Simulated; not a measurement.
# Formation energy of F_i in YF₃

An F interstitial, placed in a void with 4 neighbours (F_i) in YF₃ (Pnma), in a supercell of 64 atoms. The energies are r²SCAN results of an electronic-structure code, at geometries from PBEsol. Zero on the horizontal axis is the valence edge.

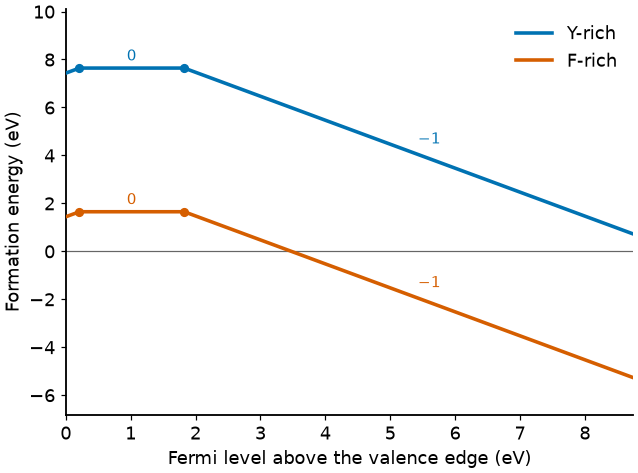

As the Fermi level rises through the gap, the lowest state goes +1 → 0 → −1. The transition levels are ε(+1/0) = 0.21 eV and ε(0/−1) = 1.82 eV above the valence edge. Going from Y-rich to F-rich conditions lowers all formation energies by 5.99 eV and leaves the transition levels where they are. Under F-rich conditions the energy falls below zero for some positions of the Fermi level, where the crystal would take up the defect by itself. Each limit is set by that element alone; where another compound of these elements is stable, the true range is narrower. Charge states from +1 to −1 were run. Only this site was run; in some charge states another one may be lower. The corrections for finite cell size reach 0.26 eV. The gap is 8.75 eV in r²SCAN, as a rule still less than the measured one.

Unless a measurement is named, the values are calculated.

Measured cost of this study's runs, whether or not they are used above, all on 4 threads of Arm Neoverse V1, shared host:

| run | level | formula | atoms | charge | k-mesh | cutoff | wall time |
| --- | --- | --- | --- | --- | --- | --- | --- |
| SCF | r2SCAN | Y16F49 | 65 | -1 | 1×1×1 | 500 eV | 34 s |
| SCF and fields at the nuclei | r2SCAN, spin-polarised | Y16F49 | 65 | 0 | 1×1×1 | 500 eV | 2.3 min |
| SCF | r2SCAN | Y16F49 | 65 | +1 | 1×1×1 | 500 eV | 42 s |
| SCF and fields at the nuclei | r2SCAN, spin-polarised | Y16F49 | 65 | +1 | 1×1×1 | 500 eV | 2.3 min |
| SCF | r2SCAN | YF3 | 32 | 0 | 1×1×2 | 500 eV | 8.1 s |
| SCF and bands | r2SCAN | YF3 | 16 | 0 | 5×4×6 | 500 eV | 89 s |
| place-levels (post-processing) | r2SCAN | Y16F49 | 65 | 0 | – | – | 0.3 s |

Each time is that of one step. Some steps read the files of earlier runs, which need not all be listed here.
